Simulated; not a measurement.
# Geometry relaxation, with input and output: Cs₂Co (part 1 of 3)

- system: Cs₂Co (slab, 3 atoms in the cell)
- method: DFT r2SCAN, scalar-relativistic, plane waves, PAW, spin-polarised

The structure derives from an entry of the Crystallography Open Database. The input holds or restrains some coordinates. Forces given for the steps count only the free coordinates. It belongs to a series of runs on one base structure; here: Co over the place (0/4, 0/4) of the surface cell, its height relaxed. Figures and captions count atoms from 1; the log counts them from 0 in places.

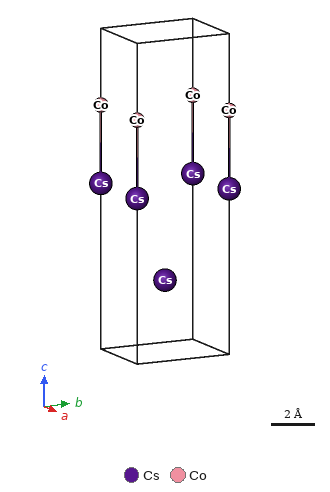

The input geometry (ball-and-stick view of the cell of the calculation, with the vacuum cut short, seen slightly off an axis). An atom can appear more than once, as a periodic image.

Input file
```yaml
crystal:
  lattice:
    - [5.4336326037, 0.0, 0.0]
    - [-1.8112108679, 5.1228779474, 0.0]
    - [0.0, 0.0, 23.4365424429]
  atoms:
    - { symbol: Cs, position: [0.5, 0.5, 0.3626814843] }
    - { symbol: Cs, position: [0.0, 0.0, 0.5519816959] }
    - { symbol: Co, position: [0.0, 0.0, 0.7098548126], spin: 3.0 }
basis:
  ecutwfc: 500
kpoints:
  mp_grid: { grid: [6, 6, 1] }
hamiltonian:
  xc: r2scan
scf:
  occupations: { method: gaussian, width: 0.1 }
output:
  forces: true
  eigenvalues: true
  populations: true
  write_density: true
  write_potential: true
  elf: true
  volumetric_format: npy
magnetization:
  spin_polarized: true
relax:
  adjacent_minimum: "off"
  f_tol: 0.02
  max_steps: 25
  constraints: [{ sites: [0, 1] }, { site: 2, fix: xy }]
efield:
  axis: 3
  dipole_correction: true
  ramp_width: 0.04
```

Machine: 1 thread of an x86-64 CPU, shared host.

Launch command:
```bash
dft run input.yaml --threads 1 --pin off --max-ram 3072MiB --backend cpu --events-out ev --progress --plain --runs-dir out
```

The program's output
```
Engine: dft, x86_64-unknown-linux-gnu
Pseudopotentials: kind: paw
Pseudopotential: Cs, paw, valence charge 9, recommended cutoff 500 eV (meta_gga), Cs.paw
Pseudopotential: Co, paw, valence charge 17, recommended cutoff 500 eV (meta_gga), Co.paw
Functional definition: r2SCAN
  parameter k0 = 0.174
  parameter k1 = 0.065
  parameter a1 = 4.9479
  exchange = r2scan_x(k0 = k0, k1 = k1, a1 = a1)
  correlation = r2scan_c
Crystal: 3 atoms, lattice volume = 652.376 Å³
Basis set: ecut = 500 eV, 16531 PW (Γ), exchange–correlation on 160×160×720 points (64 copies of the dense FFT grid, shifted against one another)
Bands: 23, of which v1, the nominal top of the filled ones, is band 18 counted from 1 (17 counted from 0)
Symmetry: 4 space group operations
k-points: 13 of 36
Non-local potential: Cs, projectors of the file, l = 0: 3, l = 1: 2, l = 2: 2, l = 3: 2
Non-local potential: Co, projectors of the file, l = 0: 3, l = 1: 2, l = 2: 3, l = 3: 1
PAW form: soft (Blöchl's): semilocal exchange-correlation on the pseudo side does not see the compensation charge
PAW frozen core: Cs, regenerated for the run's functional (the file was generated under x = pbe(κ = 0.804, μ = 0.2195149727645171), c = pbe(β = 0.06672455060314922))
PAW frozen core: Co, regenerated for the run's functional (the file was generated under x = pbe(κ = 0.804, μ = 0.2195149727645171), c = pbe(β = 0.06672455060314922))
PAW one-centre angular grid: Cs, 302 points (default); XC on 160 Gauss nodes
PAW one-centre angular grid: Co, 590 points (default); XC on 160 Gauss nodes
Initial density: superposition of atomic densities (neutral atoms: chi_scale 0, normalization atom)
Starting moments: Σ|m| = 3 μB on 1 of 3 sites
Initial wavefunctions: pseudopotential atomic-orbital guess
Functional: x = r2scan, c = r2scan; τ floored in thin density (d = 2e-4 eV/Å³)
SCF iter   1: F=—  HF=-16497.319202 eV  |F-HF|=—  |Δ(HF+E_count)|=         —  Δρ=3.46e-2 (↑5.59e-3 ↓3.46e-2)  dr2=1.75e1  dr2_τ=3.86e-2  dr2_m=1.30e0  M=1.892 μB ∫|m|=2.135 μB  β_m=0.81  ethr=3.10e-3  p=0.000 e·Å  D=1.43e-7 V/Å  ΔV_dip=-0.00 eV  dr2_dipole=5.31e0  V_vac-E_F(+/−)=2.99/2.99 eV  ⟨swp⟩=9.8  Hψ=3473  notcnv=0
Mixer restart at iter 1: flushing history
efield: sawtooth ramp at fractional position 0.0163 (placed from the atoms, in the widest stretch of the axis that holds none; the zero of the levels goes with the place), width 0.0400; the density the first Hamiltonian is built on has a dipole p = 0.000 e·Å; the dipole correction subtracts the counter field D = 1.43e-7 V/Å, which shifts the + side's vacuum level by -0.00 eV against the − side's; the planar-averaged density in the ramp window peaks in size at 1.6e-7 e/Å³
preconditioner: auto → LDOS  [metal: Δε(μ)=0.004 eV  Ē_g=3.592 eV  σ=0.100 eV  W_gap=0.02  n_scr=62 (ndim 8)  ℏωp=4.8 eV  f_vac=0.476  D(μ)=25.85/eV (n_scr^D=218)]
spin=Collinear: LDOS preconditioning applied to the charge; magnetization (m = ρ↑ − ρ↓) channel mixes plain (no charge-response kernel on spin).
SCF iter   2: F=—  HF=-16497.543943 eV  |F-HF|=—  |Δ(HF+E_count)|=   2.25e-1  Δρ=1.76e-2 (↑1.24e-2 ↓1.76e-2)  dr2=1.01e1  dr2_τ=6.61e-2  dr2_m=1.57e-1  M=2.007 μB ∫|m|=2.270 μB  β_m=0.30  ethr=3.10e-3  p=-0.071 e·Å  D=-1.98e-2 V/Å  ΔV_dip=0.46 eV  dr2_dipole=3.38e0  V_vac-E_F(+/−)=3.04/2.58 eV  ⟨swp⟩=2.6  Hψ=1117  notcnv=0  defer=7  κ⁻¹=1.0e0(r=1)
SCF iter   3: F=—  HF=-16498.329778 eV  |F-HF|=—  |Δ(HF+E_count)|=   7.86e-1  Δρ=1.60e-2 (↑1.60e-2 ↓1.05e-2)  dr2=2.50e0  dr2_τ=9.72e-2  dr2_m=9.63e-1  M=2.167 μB ∫|m|=2.434 μB  β_m=0.35  ethr=3.10e-3  p=-0.230 e·Å  D=-6.39e-2 V/Å  ΔV_dip=1.50 eV  dr2_dipole=9.21e-1  V_vac-E_F(+/−)=3.43/1.93 eV  ⟨swp⟩=3.1  Hψ=1473  notcnv=0  defer=8  κ⁻¹=6.6e-2(r=2)
SCF iter   4: F=—  HF=-16498.853362 eV  |F-HF|=—  |Δ(HF+E_count)|=   5.24e-1  Δρ=9.49e-3 (↑9.09e-3 ↓9.49e-3)  dr2=4.70e-1  dr2_τ=3.56e-2  dr2_m=5.06e-1  M=2.310 μB ∫|m|=2.523 μB  β_m=1.00  ethr=3.10e-3  p=-0.360 e·Å  D=-9.99e-2 V/Å  ΔV_dip=2.34 eV  dr2_dipole=1.12e-1  V_vac-E_F(+/−)=4.07/1.73 eV  ⟨swp⟩=3.5  Hψ=1109  notcnv=0  defer=18  κ⁻¹=3.8e-2(r=3)
SCF iter   5: F=—  HF=-16499.064237 eV  |F-HF|=—  |Δ(HF+E_count)|=   2.11e-1  Δρ=3.70e-3 (↑1.59e-3 ↓3.70e-3)  dr2=2.52e-1  dr2_τ=2.49e-3  dr2_m=2.09e-2  M=2.565 μB ∫|m|=2.741 μB  β_m=1.00  ethr=1.34e-3  p=-0.425 e·Å  D=-1.18e-1 V/Å  ΔV_dip=2.77 eV  dr2_dipole=9.79e-2  V_vac-E_F(+/−)=4.46/1.69 eV  ⟨swp⟩=4.3  Hψ=1109  notcnv=0  defer=18  κ⁻¹=1.7e-2(r=4)
SCF iter   6: F=—  HF=-16499.126716 eV  |F-HF|=—  |Δ(HF+E_count)|=         —  Δρ=2.01e-3 (↑7.08e-4 ↓2.01e-3)  dr2=4.37e-2  dr2_τ=4.83e-4  dr2_m=5.88e-3  M=2.510 μB ∫|m|=2.746 μB  β_m=1.00  ethr=7.21e-4  p=-0.375 e·Å  D=-1.04e-1 V/Å  ΔV_dip=2.44 eV  dr2_dipole=4.59e-3  V_vac-E_F(+/−)=4.29/1.85 eV  ⟨swp⟩=3.5  Hψ=1010  notcnv=0  defer=17  κ⁻¹=1.7e-2(r=4)
SCF iter   7: F=—  HF=-16499.140298 eV  |F-HF|=—  |Δ(HF+E_count)|=   1.36e-2  Δρ=1.02e-3 (↑7.04e-4 ↓1.02e-3)  dr2=2.26e-2  dr2_τ=1.50e-4  dr2_m=6.24e-4  M=2.553 μB ∫|m|=2.809 μB  β_m=1.00  ethr=1.25e-4  p=-0.379 e·Å  D=-1.05e-1 V/Å  ΔV_dip=2.46 eV  dr2_dipole=2.17e-3  V_vac-E_F(+/−)=4.35/1.88 eV  ⟨swp⟩=2.2  Hψ=951  notcnv=0  defer=16  κ⁻¹=4.3e-4(r=5)
SCF iter   8: F=—  HF=-16499.158259 eV  |F-HF|=—  |Δ(HF+E_count)|=   1.80e-2  Δρ=5.23e-4 (↑5.23e-4 ↓4.41e-4)  dr2=4.06e-3  dr2_τ=7.51e-5  dr2_m=4.35e-4  M=2.658 μB ∫|m|=2.961 μB  β_m=1.00  ethr=6.46e-5  p=-0.388 e·Å  D=-1.08e-1 V/Å  ΔV_dip=2.52 eV  dr2_dipole=5.57e-4  V_vac-E_F(+/−)=4.47/1.94 eV  ⟨swp⟩=2.8  Hψ=1109  notcnv=0  defer=16  κ⁻¹=1.2e-4(r=6)
SCF iter   9: F=—  HF=-16499.167522 eV  |F-HF|=—  |Δ(HF+E_count)|=   9.26e-3  Δρ=3.52e-4 (↑3.00e-4 ↓3.52e-4)  dr2=1.53e-3  dr2_τ=2.82e-5  dr2_m=1.28e-4  M=2.691 μB ∫|m|=3.021 μB  β_m=1.00  ethr=1.16e-5  p=-0.383 e·Å  D=-1.06e-1 V/Å  ΔV_dip=2.49 eV  dr2_dipole=1.56e-4  V_vac-E_F(+/−)=4.47/1.98 eV  ⟨swp⟩=2.7  Hψ=1131  notcnv=0  defer=16  κ⁻¹=5.0e-5(r=7)
SCF iter  10: F=—  HF=-16499.173016 eV  |F-HF|=—  |Δ(HF+E_count)|=   5.49e-3  Δρ=2.11e-4 (↑1.43e-4 ↓2.11e-4)  dr2=6.30e-4  dr2_τ=6.02e-6  dr2_m=8.20e-5  M=2.726 μB ∫|m|=3.091 μB  β_m=1.00  ethr=4.36e-6  p=-0.379 e·Å  D=-1.05e-1 V/Å  ΔV_dip=2.46 eV  dr2_dipole=1.05e-4  V_vac-E_F(+/−)=4.49/2.03 eV  ⟨swp⟩=2.8  Hψ=1221  notcnv=0  defer=17  κ⁻¹=1.7e-5(r=8)
SCF iter  11: F=—  HF=-16499.173539 eV  |F-HF|=—  |Δ(HF+E_count)|=   5.22e-4  Δρ=2.02e-4 (↑1.03e-4 ↓2.02e-4)  dr2=5.43e-4  dr2_τ=3.55e-6  dr2_m=5.35e-5  M=2.722 μB ∫|m|=3.088 μB  β_m=1.00  ethr=1.80e-6  p=-0.378 e·Å  D=-1.05e-1 V/Å  ΔV_dip=2.46 eV  dr2_dipole=1.61e-4  V_vac-E_F(+/−)=4.48/2.03 eV  ⟨swp⟩=2.0  Hψ=825  notcnv=0  defer=17  κ⁻¹=2.6e-6(r=8)
SCF iter  12: F=—  HF=-16499.174348 eV  |F-HF|=—  |Δ(HF+E_count)|=   8.09e-4  Δρ=4.55e-5 (↑4.55e-5 ↓4.30e-5)  dr2=1.30e-4  dr2_τ=1.42e-6  dr2_m=2.57e-6  M=2.728 μB ∫|m|=3.113 μB  β_m=1.00  ethr=1.55e-6  p=-0.369 e·Å  D=-1.02e-1 V/Å  ΔV_dip=2.40 eV  dr2_dipole=1.29e-5  V_vac-E_F(+/−)=4.47/2.06 eV  ⟨swp⟩=3.2  Hψ=1213  notcnv=0  defer=17  κ⁻¹=3.2e-6(r=8)
SCF iter  13: F=—  HF=-16499.174561 eV  |F-HF|=—  |Δ(HF+E_count)|=   2.13e-4  Δρ=3.09e-5 (↑3.09e-5 ↓2.86e-5)  dr2=8.95e-5  dr2_τ=4.89e-7  dr2_m=4.60e-7  M=2.730 μB ∫|m|=3.115 μB  β_m=1.00  ethr=3.71e-7  p=-0.369 e·Å  D=-1.02e-1 V/Å  ΔV_dip=2.40 eV  dr2_dipole=6.78e-6  V_vac-E_F(+/−)=4.47/2.07 eV  ⟨swp⟩=2.4  Hψ=904  notcnv=0  defer=18  κ⁻¹=3.4e-6(r=8)
SCF iter  14: F=—  HF=-16499.174878 eV  |F-HF|=—  |Δ(HF+E_count)|=   3.17e-4  Δρ=1.98e-5 (↑1.63e-5 ↓1.98e-5)  dr2=3.13e-5  dr2_τ=5.84e-8  dr2_m=9.09e-7  M=2.730 μB ∫|m|=3.115 μB  β_m=1.00  ethr=2.56e-7  p=-0.368 e·Å  D=-1.02e-1 V/Å  ΔV_dip=2.39 eV  dr2_dipole=6.80e-6  V_vac-E_F(+/−)=4.47/2.07 eV  ⟨swp⟩=2.5  Hψ=948  notcnv=0  defer=19  κ⁻¹=5.0e-5(r=8)
SCF iter  15: F=—  HF=-16499.174867 eV  |F-HF|=—  |Δ(HF+E_count)|=   1.04e-5  Δρ=9.09e-6 (↑8.96e-6 ↓9.09e-6)  dr2=2.62e-6  dr2_τ=6.28e-8  dr2_m=1.94e-7  M=2.730 μB ∫|m|=3.113 μB  β_m=1.00  ethr=8.93e-8  p=-0.368 e·Å  D=-1.02e-1 V/Å  ΔV_dip=2.40 eV  dr2_dipole=1.44e-7  V_vac-E_F(+/−)=4.47/2.07 eV  ⟨swp⟩=2.7  Hψ=939  notcnv=0  defer=19  κ⁻¹=5.3e-5(r=8)
SCF iter  16: F=—  HF=-16499.174895 eV  |F-HF|=—  |Δ(HF+E_count)|=   2.79e-5  Δρ=5.77e-6 (↑5.77e-6 ↓5.62e-6)  dr2=8.66e-7  dr2_τ=3.20e-8  dr2_m=3.72e-8  M=2.731 μB ∫|m|=3.115 μB  β_m=1.00  ethr=7.49e-9  p=-0.368 e·Å  D=-1.02e-1 V/Å  ΔV_dip=2.39 eV  dr2_dipole=1.41e-7  V_vac-E_F(+/−)=4.47/2.07 eV  ⟨swp⟩=3.4  Hψ=1027  notcnv=0  defer=19  κ⁻¹=4.1e-5(r=8)
SCF iter  17: F=-16499.174928 eV  HF=-16499.174929 eV  |F-HF|=7.15e-7  |Δ(HF+E_count)|=   3.37e-5  Δρ=1.17e-5 (↑3.02e-6 ↓1.17e-5)  dr2=1.94e-6  dr2_τ=3.25e-9  dr2_m=1.99e-7  M=2.732 μB ∫|m|=3.116 μB  ethr=2.48e-9  p=-0.368 e·Å  D=-1.02e-1 V/Å  ΔV_dip=2.39 eV  dr2_dipole=4.59e-7  V_vac-E_F(+/−)=4.47/2.08 eV  ⟨swp⟩=19.0  Hψ=7155  notcnv=0
WARN: efield: at this solve's end the planar-averaged density reaches 1.85e-5 e/Å³ inside the ramp window [0.9736, 0.0989] (bound 1e-5 e/Å³); the window's nearer edge stands 6.18 Å from this solve's nearest atom along the axis. Its work functions, free energy, forces, stress, dipole, levels and responses can be off, and this figure does not tell by how much. A short vacuum, a low `basis.ecutwfc` or `basis.ecutrho_ratio` and negative occupations (`scf.occupations.method`) can put density there. See the manual's quickstart, § The vacuum guard
SCF 1 converged in 17 iterations: F = -16499.174928 eV  dr2 = 1.94e-6
  greatest PAW one-centre occupation: 1.007 electrons in one spin orbital (limit 2), on the Co atom at site 2 (counted from 0), in its partial waves of l = 1
relax step   1: F+E_penalty+E_count = -16499.17492830 eV  Δ(F+E_penalty+E_count) = +0.000e0 eV  max|allowed force component| = 2.459e-1 eV/Å  Δτ_max = 0.0000 Å  (17 SCF iters, dr2 threshold 1.00e-5 eV, accepted)
Initial density: handed on by an earlier stage of this run
Starting moments: Σ|m| = 3 μB on 1 of 3 sites; this step starts from the density that it was given
Initial wavefunctions: those handed on with the density
iter 1 solved again at ethr=7.32e-5 eV; its pass at ethr=3.10e-3 eV (dr2=2.56e-2 eV) is discarded
SCF iter   1: F=—  HF=-16499.041740 eV  |F-HF|=—  |Δ(HF+E_count)|=         —  Δρ=3.64e-3 (↑8.27e-4 ↓3.64e-3)  dr2=2.61e-2  dr2_τ=7.01e-2  dr2_m=2.17e-2  M=2.730 μB ∫|m|=3.103 μB  β_m=1.00  ethr=7.32e-5  p=-0.368 e·Å  D=-1.02e-1 V/Å  ΔV_dip=2.39 eV  dr2_dipole=2.42e-3  V_vac-E_F(+/−)=4.47/2.08 eV  ⟨swp⟩=1.5  Hψ=2023  notcnv=0  defer=20
efield: sawtooth ramp at fractional position 0.0163 (handed on by an earlier solve), width 0.0400; the density the first Hamiltonian is built on has a dipole p = -0.368 e·Å; the dipole correction subtracts the counter field D = -1.02e-1 V/Å, which shifts the + side's vacuum level by +2.39 eV against the − side's; the planar-averaged density in the ramp window peaks in size at 1.9e-5 e/Å³
preconditioner: auto → LDOS  [metal: Δε(μ)=0.006 eV  Ē_g=2.820 eV  σ=0.100 eV  W_gap=0.03  n_scr=62 (ndim 8)  ℏωp=4.8 eV  f_vac=0.490  D(μ)=7.13/eV (n_scr^D=30)]
spin=Collinear: LDOS preconditioning applied to the charge; magnetization (m = ρ↑ − ρ↓) channel mixes plain (no charge-response kernel on spin).
SCF iter   2: F=—  HF=-16499.177973 eV  |F-HF|=—  |Δ(HF+E_count)|=   1.36e-1  Δρ=1.31e-3 (↑1.09e-3 ↓1.31e-3)  dr2=4.82e-3  dr2_τ=5.91e-4  dr2_m=1.75e-4  M=2.725 μB ∫|m|=3.098 μB  β_m=1.00  ethr=7.32e-5  p=-0.358 e·Å  D=-9.94e-2 V/Å  ΔV_dip=2.33 eV  dr2_dipole=8.32e-5  V_vac-E_F(+/−)=4.41/2.08 eV  ⟨swp⟩=2.3  Hψ=1181  notcnv=0  defer=22  κ⁻¹=1.0e0(r=1)
SCF iter   3: F=—  HF=-16499.180830 eV  |F-HF|=—  |Δ(HF+E_count)|=   2.86e-3  Δρ=8.65e-4 (↑8.33e-4 ↓8.65e-4)  dr2=2.26e-3  dr2_τ=2.26e-4  dr2_m=6.80e-6  M=2.724 μB ∫|m|=3.098 μB  β_m=1.00  ethr=1.38e-5  p=-0.361 e·Å  D=-1.00e-1 V/Å  ΔV_dip=2.35 eV  dr2_dipole=3.33e-5  V_vac-E_F(+/−)=4.42/2.07 eV  ⟨swp⟩=1.9  Hψ=652  notcnv=0  defer=22  κ⁻¹=6.4e-3(r=2)
SCF iter   4: F=—  HF=-16499.182958 eV  |F-HF|=—  |Δ(HF+E_count)|=   2.13e-3  Δρ=2.62e-4 (↑2.62e-4 ↓2.25e-4)  dr2=2.16e-4  dr2_τ=1.89e-5  dr2_m=4.13e-6  M=2.724 μB ∫|m|=3.101 μB  β_m=1.00  ethr=6.46e-6  p=-0.365 e·Å  D=-1.01e-1 V/Å  ΔV_dip=2.38 eV  dr2_dipole=1.60e-5  V_vac-E_F(+/−)=4.45/2.07 eV  ⟨swp⟩=2.0  Hψ=968  notcnv=0  defer=22  κ⁻¹=1.2e-3(r=3)
SCF iter   5: F=—  HF=-16499.183352 eV  |F-HF|=—  |Δ(HF+E_count)|=   3.94e-4  Δρ=2.98e-5 (↑2.98e-5 ↓2.85e-5)  dr2=1.32e-5  dr2_τ=2.87e-7  dr2_m=1.82e-7  M=2.725 μB ∫|m|=3.104 μB  β_m=1.00  ethr=6.16e-7  p=-0.367 e·Å  D=-1.02e-1 V/Å  ΔV_dip=2.39 eV  dr2_dipole=4.96e-7  V_vac-E_F(+/−)=4.46/2.07 eV  ⟨swp⟩=2.0  Hψ=1074  notcnv=0  defer=22  κ⁻¹=2.2e-4(r=4)
SCF iter   6: F=—  HF=-16499.183377 eV  |F-HF|=—  |Δ(HF+E_count)|=   2.51e-5  Δρ=1.77e-5 (↑1.77e-5 ↓1.77e-5)  dr2=4.86e-6  dr2_τ=1.27e-7  dr2_m=4.13e-8  M=2.726 μB ∫|m|=3.106 μB  β_m=1.00  ethr=3.78e-8  p=-0.367 e·Å  D=-1.02e-1 V/Å  ΔV_dip=2.39 eV  dr2_dipole=4.63e-9  V_vac-E_F(+/−)=4.46/2.08 eV  ⟨swp⟩=2.7  Hψ=927  notcnv=0  defer=22  κ⁻¹=1.6e-5(r=5)
SCF iter   7: F=-16499.183401 eV  HF=-16499.183393 eV  |F-HF|=7.37e-6  |Δ(HF+E_count)|=   1.66e-5  Δρ=1.12e-5 (↑8.16e-6 ↓1.12e-5)  dr2=1.67e-6  dr2_τ=2.67e-8  dr2_m=1.74e-7  M=2.726 μB ∫|m|=3.107 μB  ethr=1.08e-8  p=-0.367 e·Å  D=-1.02e-1 V/Å  ΔV_dip=2.39 eV  dr2_dipole=2.48e-8  V_vac-E_F(+/−)=4.46/2.08 eV  ⟨swp⟩=16.0  Hψ=5683  notcnv=0
WARN: efield: at this solve's end the planar-averaged density reaches 1.76e-5 e/Å³ inside the ramp window [0.9736, 0.0989] (bound 1e-5 e/Å³); the window's nearer edge stands 6.18 Å from this solve's nearest atom along the axis. Its work functions, free energy, forces, stress, dipole, levels and responses can be off, and this figure does not tell by how much. A short vacuum, a low `basis.ecutwfc` or `basis.ecutrho_ratio` and negative occupations (`scf.occupations.method`) can put density there. See the manual's quickstart, § The vacuum guard
SCF 2 converged in 7 iterations: F = -16499.183401 eV  dr2 = 1.67e-6
relax step   2: F+E_penalty+E_count = -16499.18340065 eV  Δ(F+E_penalty+E_count) = -8.472e-3 eV  max|allowed force component| = 2.247e-1 eV/Å  Δτ_max = 0.0357 Å  (7 SCF iters, dr2 threshold 3.78e-6 eV, accepted)
[... from here on the SCF iterations and repeated set-up lines of each step are left out, up to the last step ...]
SCF 3 converged in 23 iterations: F = -16499.221932 eV  dr2 = 2.93e-7
relax step   3: F+E_penalty+E_count = -16499.22193216 eV  Δ(F+E_penalty+E_count) = -3.853e-2 eV  max|allowed force component| = 1.171e-1 eV/Å  Δτ_max = 0.1950 Å  (23 SCF iters, dr2 threshold 3.16e-6 eV, accepted)
SCF 4 converged in 13 iterations: F = -16499.227089 eV  dr2 = 1.11e-6
relax step   4: F+E_penalty+E_count = -16499.22708950 eV  Δ(F+E_penalty+E_count) = -5.157e-3 eV  max|allowed force component| = 7.498e-2 eV/Å  Δτ_max = 0.1950 Å  (13 SCF iters, dr2 threshold 3.72e-6 eV, accepted)
SCF 5 converged in 12 iterations: F = -16499.229607 eV  dr2 = 2.15e-7
relax step   5: F+E_penalty+E_count = -16499.22960661 eV  Δ(F+E_penalty+E_count) = -2.517e-3 eV  max|allowed force component| = 3.993e-3 eV/Å  Δτ_max = 0.0730 Å  (12 SCF iters, dr2 threshold 1.53e-6 eV, accepted)
iter 1 solved again at ethr=2.09e-10 eV; its pass at ethr=3.10e-3 eV (dr2=7.33e-8 eV) is discarded
```

Timing: the r2SCAN relaxation behind this (3 atoms in its input) needed 10 min on one thread (processor not recorded). The program was a development build.
